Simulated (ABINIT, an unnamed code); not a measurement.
**Converging GW for HCl (Imm2) in ABINIT**

Wanted: a converged G0W0 gap of HCl (Imm2), or an estimate of the limit.

Main program and level: ABINIT 10.8.3; LDA and many-body steps on it, plane waves.

## Step 1: Set-up

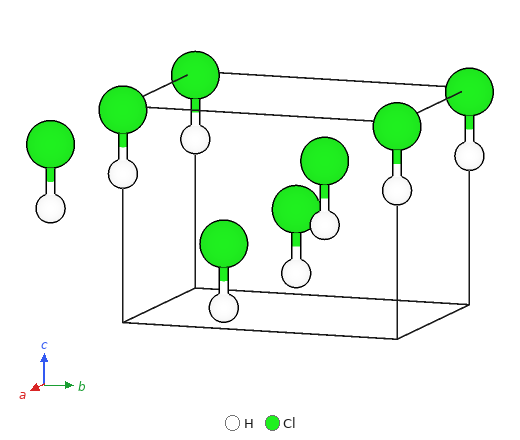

The cell as given, slightly off an axis (hydrogen white, chlorine green). 2×1×1 cells are drawn. This picture shows the conventional cell, with its axes. Some periodic images of atoms are drawn too.

The cell and positions are those that the Materials Project relaxed with its own functionals (PBE, PBE+U or r2SCAN), kept fixed.

## Step 2: Empty states on the mesh, 4×4×4 mesh, 170 bands

This step: ABINIT 10.8.3; DFT, LDA, plane waves, norm-conserving pseudopotentials.

The sums over transitions need many empty states on a uniform mesh; this step solves for them.

Contents of run.abi:

```
acell 3*1.0 Angstrom
rprim 
  -2.125369000000 2.874181000000 2.171904000000
  2.125369000000 -2.874181000000 2.171904000000
  2.125369000000 2.874181000000 -2.171904000000
ntypat 2
znucl 1 17
natom 2
typat 1 2
xred 
  0.686524000000 0.686524000000 0.000000000000
  0.981476000000 0.981476000000 0.000000000000
pp_dirpath "pseudos"
pseudos "H.upf, Cl.upf"
ecut 31
ngkpt 4 4 4
nshiftk 1
shiftk 0 0 0
kptopt 1
chksymbreak 0
irdden 1
istwfk *1
nband 170
prtvol 0
optdriver 6
gwr_task "HDIAGO"
paral_kgb 0
occopt 1
indata_prefix "in"
outdata_prefix "out"
tmpdata_prefix "tmp"
```

Run with:

```sh
$ OMP_NUM_THREADS=1 mpirun -n 4 abinit run.abi > log
```

Log:

```text
.Version 10.8.3 of ABINIT. v10.8.2 released Aug 2026.

 Symmetries : space group Im m 2 (# 44); Bravais oI (body-center ortho.)
[... echo of the input left out ...]
== DATASET  1 ==================================================================
-   mpi_nproc: 4, omp_nthreads: 1 (-1 if OMP is not activated)

--- !DatasetInfo
iteration_state: {dtset: 1, }
dimensions: {natom: 2, nkpt: 18, mband: 170, nsppol: 1, nspinor: 1, nspden: 1, mpw: 2970, }
cutoff_energies: {ecut:  31.0, pawecutdg:  -1.0, }
[...]
Direct band gap semiconductor
 Fundamental gap:     4.804 (eV)
   VBM:    -4.116 (eV) at k: [ 0.0000E+00,  0.0000E+00,  0.0000E+00]
   CBM:     0.687 (eV) at k: [ 0.0000E+00,  0.0000E+00,  0.0000E+00]
 Direct gap:         4.804 (eV) at k: [ 0.0000E+00,  0.0000E+00,  0.0000E+00]

== END DATASET(S) ==============================================================
================================================================================

 -outvars: echo values of variables after computation  --------
           etotal      0.0000000000E+00
            nband         170
             nkpt          18
          spgroup          44
 [... the other variables as echoed above ...]

 Calculation completed.
```

It took 72 s on 4 MPI ranks of Intel Xeon Platinum 8488C (Sapphire Rapids), shared host; peak memory 2.2 GiB.

Numbers from this step:

```
gap                                                           : 4.804 eV
k of the valence top                                          : 0, 0, 0
k of the conduction bottom                                    : 0, 0, 0
least direct gap                                              : 4.804 eV
k points computed                                             : 18
lowest point of the top converged band, above the valence top : 115.3017 eV
```

On this mesh the gap is 4.804 eV.

The density comes from a self-consistent run that is not shown.

## Step 3: Screening, 4×4×4 mesh, 23 bands, screening to 76.2 eV

The RPA dielectric matrix is built and inverted for each q.

This step: RPA screening on LDA, plane waves, norm-conserving pseudopotentials.

run.abi, as its differences from that of step 2:

```diff
@@ -20,10 +20,11 @@
 chksymbreak 0
-irdden 1
 istwfk *1
-nband 170
-prtvol 0
-optdriver 6
-gwr_task "HDIAGO"
-paral_kgb 0
 occopt 1
+irdwfk 1
+optdriver 3
+nband 23
+ecuteps 2.8
+inclvkb 2
+awtr 1
+symchi 1
 indata_prefix "in"
```

Log:

```text
.Version 10.8.3 of ABINIT. v10.8.2 released Aug 2026.

 Symmetries : space group Im m 2 (# 44); Bravais oI (body-center ortho.)
[... echo of the input left out ...]
== DATASET  1 ==================================================================
-   mpi_nproc: 4, omp_nthreads: 1 (-1 if OMP is not activated)

--- !DatasetInfo
iteration_state: {dtset: 1, }
dimensions: {natom: 2, nkpt: 18, mband: 23, nsppol: 1, nspinor: 1, nspden: 1, mpw: 2970, }
cutoff_energies: {ecut:  31.0, pawecutdg:  -1.0, }
electrons: {nelect:   8.00000000E+00, charge:   0.00000000E+00, occopt:   1.00000000E+00, tsmear:   1.00000000E-02, }

 SCREENING: Calculation of the susceptibility and dielectric matrices

 Based on a program developped by R.W. Godby, V. Olevano, G. Onida, and L. Reining.
 Incorporated in ABINIT by V. Olevano, G.-M. Rignanese, and M. Torrent.
.Using double precision arithmetic ; gwpc =  8

[... cell and pseudopotentials left out ...]
--------------------------------------------------------------------------------

 ==== K-mesh for the wavefunctions ====
 Number of points in the irreducible wedge :    18
[... list of points left out ...]
 Together with  4 symmetry operations and time-reversal symmetry
 yields    64 points in the full Brillouin Zone.

 ==== Q-mesh for the screening function ====
 Number of points in the irreducible wedge :    18
[... list of points left out ...]
 Together with  4 symmetry operations and time-reversal symmetry
 yields    64 points in the full Brillouin Zone.

 setmesh: FFT mesh size selected  =    24x   24x   24
          total number of points  =        13824

 vcoul_init : cutoff-mode = AUXILIARY_FUNCTION
 q-points for optical limit:   1
     1)      0.000010    0.000020    0.000030

- screening: taking advantage of time-reversal symmetry
- Maximum band index for partially occupied states nbvw = 4
- Remaining bands to be divided among processors   nbcw = 19
- Number of bands treated by each node ~4

 Number of electrons calculated from density =    8.0000; Expected =    8.0000
 average of density, n =  0.022338
 r_s =    2.2027
 omega_plasma =   14.4171 [eV]

 calculating chi0 at frequencies [eV] :
  1    0.000000E+00    0.000000E+00
  2    0.000000E+00    1.441709E+01

--------------------------------------------------------------------------------
  q-point number  1        q = ( 0.000000, 0.000000, 0.000000) [r.l.u.]
--------------------------------------------------------------------------------
[... chi0 elements left out ...]
 For q-point:  0.000010 0.000020 0.000030
  dielectric constant =   1.7833
  dielectric constant without local fields =   2.1124

  Average fulfillment of the sum rule on Im[epsilon] for q-point    1 :     45.84  [%]
[... wings left out ...]
  q-point number  2        q = ( 0.250000, 0.000000, 0.000000) [r.l.u.]
--------------------------------------------------------------------------------
[... chi0 elements left out ...]
  Average fulfillment of the sum rule on Im[epsilon] for q-point    2 :     70.84  [%]

 [... 16 further q-points ...]
```

The job ended after 5.4 s (4 MPI ranks; peak memory 0.48 GiB).

Numbers from this step:

```yaml
eps_infinity_with_local_fields_on_this_mesh_along_the_program_s_q_direction: 1.783
the_same_without_local_fields: 2.112
plasma_frequency: 14.42 eV
plane_waves_in_the_screening_matrix: 65
```

Local fields lower ε∞ by 16 %. On a Γ-centred mesh this coarse the value itself is usually too large, while a short band sum pulls it down.

## Step 4: 23 bands, 76.2 eV

The self-energy is evaluated for the states that the input lists, and the levels follow from it, in one-shot runs by the linearised quasiparticle equation.

This step: G0W0 on LDA, plane waves, norm-conserving pseudopotentials.

run.abi, as its differences from that of step 3:

```diff
@@ -23,8 +23,15 @@
 irdwfk 1
-optdriver 3
+optdriver 4
 nband 23
+gwcalctyp 0
+ecutsigx 31
+symsigma 1
+nkptgw 1
+kptgw 
+  0.0000000000 0.0000000000 0.0000000000
+bdgw 
+  3 6
 ecuteps 2.8
-inclvkb 2
-awtr 1
-symchi 1
+irdscr 1
+ppmodel 1
 indata_prefix "in"
```

Log:

```text
.Version 10.8.3 of ABINIT. v10.8.2 released Aug 2026.

 Symmetries : space group Im m 2 (# 44); Bravais oI (body-center ortho.)
[... echo of the input left out ...]
== DATASET  1 ==================================================================
-   mpi_nproc: 4, omp_nthreads: 1 (-1 if OMP is not activated)

--- !DatasetInfo
iteration_state: {dtset: 1, }
dimensions: {natom: 2, nkpt: 18, mband: 23, nsppol: 1, nspinor: 1, nspden: 1, mpw: 2970, }
cutoff_energies: {ecut:  31.0, pawecutdg:  -1.0, }
electrons: {nelect:   8.00000000E+00, charge:   0.00000000E+00, occopt:   1.00000000E+00, tsmear:   1.00000000E-02, }

 SIGMA: Calculation of the GW corrections

 Based on a program developped by R.W. Godby, V. Olevano, G. Onida, and L. Reining.
 Incorporated in ABINIT by V. Olevano, G.-M. Rignanese, and M. Torrent.
.Using double precision arithmetic ; gwpc =  8

[... cell and pseudopotentials left out ...]
--------------------------------------------------------------------------------

 ==== K-mesh for the wavefunctions ====
 Number of points in the irreducible wedge :    18
[... list of points left out ...]
 Together with  4 symmetry operations and time-reversal symmetry
 yields    64 points in the full Brillouin Zone.

 ==== Q-mesh for screening function ====
 Number of points in the irreducible wedge :    18
[... list of points left out ...]
 Together with  4 symmetry operations and time-reversal symmetry
 yields    64 points in the full Brillouin Zone.

 vcoul_init : cutoff-mode = AUXILIARY_FUNCTION
 q-points for optical limit:   1
     1)      0.000010    0.000020    0.000030
 setmesh: FFT mesh size selected  =    45x   45x   45
          total number of points  =        91125

 Number of electrons calculated from density =    8.0000; Expected =    8.0000
 average of density, n =  0.022338
 r_s =    2.2027
 omega_plasma =   14.4171 [eV]

 === KS Band Gaps ===
  >>>> For spin  1
   Minimum direct gap =   4.8039 [eV], located at k-point      :   0.0000  0.0000  0.0000
   Fundamental gap    =   4.8039 [eV], Top of valence bands at :   0.0000  0.0000  0.0000
                                       Bottom of conduction at :   0.0000  0.0000  0.0000
 SIGMA fundamental parameters:
 PLASMON POLE MODEL  1
 number of plane-waves for SigmaX                 2929
 number of plane-waves for SigmaC and W             65
 number of plane-waves for wavefunctions          2929
 number of bands                                    23
 number of independent spin polarizations            1
 number of spinorial components                      1
 number of k-points in IBZ                          18
 number of q-points in IBZ                          18
 number of symmetry operations                       4
 number of k-points in BZ                           64
 number of q-points in BZ                           64
 number of frequencies for dSigma/dE                 9
 frequency step for dSigma/dE [eV]                0.25
 number of omega for Sigma on real axis              0
 max omega for Sigma on real axis  [eV]           0.00
 zcut for avoiding poles [eV]                     0.10

 EPSILON^-1 parameters (SCR file):
 dimension of the eps^-1 matrix on file             65
 dimension of the eps^-1 matrix used                65
 number of plane-waves for wavefunctions          2929
 number of bands                                    23
 number of q-points in IBZ                          18
 number of frequencies                               2
 number of real frequencies                          1
 number of imag frequencies                          1

 matrix elements of self-energy operator (all in [eV])

 Perturbative Calculation

--- !SelfEnergy_ee
iteration_state: {dtset: 1, }
kpoint     : [   0.000,    0.000,    0.000, ]
spin       : 1
KS_gap     :    4.804
QP_gap     :    8.985
Delta_QP_KS:    4.181
data: !SigmaeeData |
     Band     E0 <VxcDFT>   SigX SigC(E0)      Z dSigC/dE  Sig(E)    E-E0       E
        3  -4.126 -14.190 -19.043   2.134   0.834  -0.199 -16.458  -2.268  -6.394
        4  -4.116 -14.184 -19.052   2.130   0.834  -0.199 -16.467  -2.283  -6.400
        5   0.687  -7.481  -3.244  -2.089   0.884  -0.132  -5.583   1.898   2.585
        6   4.450  -9.304  -4.337  -1.950   0.874  -0.145  -6.668   2.636   7.086

== END DATASET(S) ==============================================================
================================================================================

 -outvars: echo values of variables after computation  --------
           etotal      0.0000000000E+00
            nband          23
             nkpt          18
          spgroup          44
 [... the other variables as echoed above ...]

 Calculation completed.
```

Run time: 2.1 s. Hardware: 4 MPI ranks; peak memory 0.14 GiB.

Numbers from this step:

- G0W0 gap on the points computed: 8.979 eV
- starting gap on the mesh: 4.804 eV
- k of the valence top: 0, 0, 0
- k of the conduction bottom: 0, 0, 0
- Z at the valence top: 0.834
- Z at the conduction bottom: 0.884
- least direct G0W0 gap on the computed points: 8.979 eV

The gap on the mesh goes from 4.80 eV to 8.98 eV, a correction of +4.18 eV.

## Step 5: Screening, 4×4×4 mesh, 68 bands, screening to 141.5 eV

This step: RPA screening on LDA, plane waves, norm-conserving pseudopotentials.

run.abi, as its differences from that of step 4:

```diff
@@ -23,15 +23,8 @@
 irdwfk 1
-optdriver 4
-nband 23
-gwcalctyp 0
-ecutsigx 31
-symsigma 1
-nkptgw 1
-kptgw 
-  0.0000000000 0.0000000000 0.0000000000
-bdgw 
-  3 6
-ecuteps 2.8
-irdscr 1
-ppmodel 1
+optdriver 3
+nband 68
+ecuteps 5.2
+inclvkb 2
+awtr 1
+symchi 1
 indata_prefix "in"
```

Log:

```text
.Version 10.8.3 of ABINIT. v10.8.2 released Aug 2026.

 Symmetries : space group Im m 2 (# 44); Bravais oI (body-center ortho.)
[... echo of the input left out ...]
== DATASET  1 ==================================================================
-   mpi_nproc: 4, omp_nthreads: 1 (-1 if OMP is not activated)

--- !DatasetInfo
iteration_state: {dtset: 1, }
dimensions: {natom: 2, nkpt: 18, mband: 68, nsppol: 1, nspinor: 1, nspden: 1, mpw: 2970, }
cutoff_energies: {ecut:  31.0, pawecutdg:  -1.0, }
electrons: {nelect:   8.00000000E+00, charge:   0.00000000E+00, occopt:   1.00000000E+00, tsmear:   1.00000000E-02, }

 SCREENING: Calculation of the susceptibility and dielectric matrices

 Based on a program developped by R.W. Godby, V. Olevano, G. Onida, and L. Reining.
 Incorporated in ABINIT by V. Olevano, G.-M. Rignanese, and M. Torrent.
.Using double precision arithmetic ; gwpc =  8

[... cell and pseudopotentials left out ...]
--------------------------------------------------------------------------------

 ==== K-mesh for the wavefunctions ====
 Number of points in the irreducible wedge :    18
[... list of points left out ...]
 Together with  4 symmetry operations and time-reversal symmetry
 yields    64 points in the full Brillouin Zone.

 ==== Q-mesh for the screening function ====
 Number of points in the irreducible wedge :    18
[... list of points left out ...]
 Together with  4 symmetry operations and time-reversal symmetry
 yields    64 points in the full Brillouin Zone.

 setmesh: FFT mesh size selected  =    24x   24x   24
          total number of points  =        13824

 vcoul_init : cutoff-mode = AUXILIARY_FUNCTION
 q-points for optical limit:   1
     1)      0.000010    0.000020    0.000030

- screening: taking advantage of time-reversal symmetry
- Maximum band index for partially occupied states nbvw = 4
- Remaining bands to be divided among processors   nbcw = 64
- Number of bands treated by each node ~16

 Number of electrons calculated from density =    8.0000; Expected =    8.0000
 average of density, n =  0.022338
 r_s =    2.2027
 omega_plasma =   14.4171 [eV]

 calculating chi0 at frequencies [eV] :
  1    0.000000E+00    0.000000E+00
  2    0.000000E+00    1.441709E+01

--------------------------------------------------------------------------------
  q-point number  1        q = ( 0.000000, 0.000000, 0.000000) [r.l.u.]
--------------------------------------------------------------------------------
[... chi0 elements left out ...]
 For q-point:  0.000010 0.000020 0.000030
  dielectric constant =   1.7845
  dielectric constant without local fields =   2.1166

  Average fulfillment of the sum rule on Im[epsilon] for q-point    1 :     70.81  [%]
[... wings left out ...]
  q-point number  2        q = ( 0.250000, 0.000000, 0.000000) [r.l.u.]
--------------------------------------------------------------------------------
[... chi0 elements left out ...]
  Average fulfillment of the sum rule on Im[epsilon] for q-point    2 :     80.65  [%]

 [... 16 further q-points ...]
```

Run time: 16 s. Hardware: 4 MPI ranks; peak memory 0.68 GiB; 64 s of CPU time.

This step gave:

```yaml
eps_infinity_with_local_fields_on_this_mesh_along_the_program_s_q_direction: 1.784
the_same_without_local_fields: 2.117
plasma_frequency: 14.42 eV
plane_waves_in_the_screening_matrix: 189
```

[end of part 1 of 2]

[Paths, hosts, dates, memory and timing lines, banners, echoed tables and standing remarks are left out of the program output.]

[Logs are printed without paths, hosts, clocks, repeated set-up lines and the standing remarks that a program may print on its own settings, such as how far it seeks lower states.]

[Runs of the session that timed out or met a known fault of the program may be left out.]

[Hosts, paths, dates, database ids (printed as entryN), source tags and the programs' standing remarks are cut or masked in the printed files.]

[G0W0 gaps are taken among the corrected bands and points alone; a level outside them can change the order at an edge.]

[Where the unnamed code stands beside ABINIT at settings called matched, ABINIT's density can come from a denser mesh and the files from another edition; pairs whose starting gaps differed by over 0.03 eV were left out, so agreement reads better than it is.]
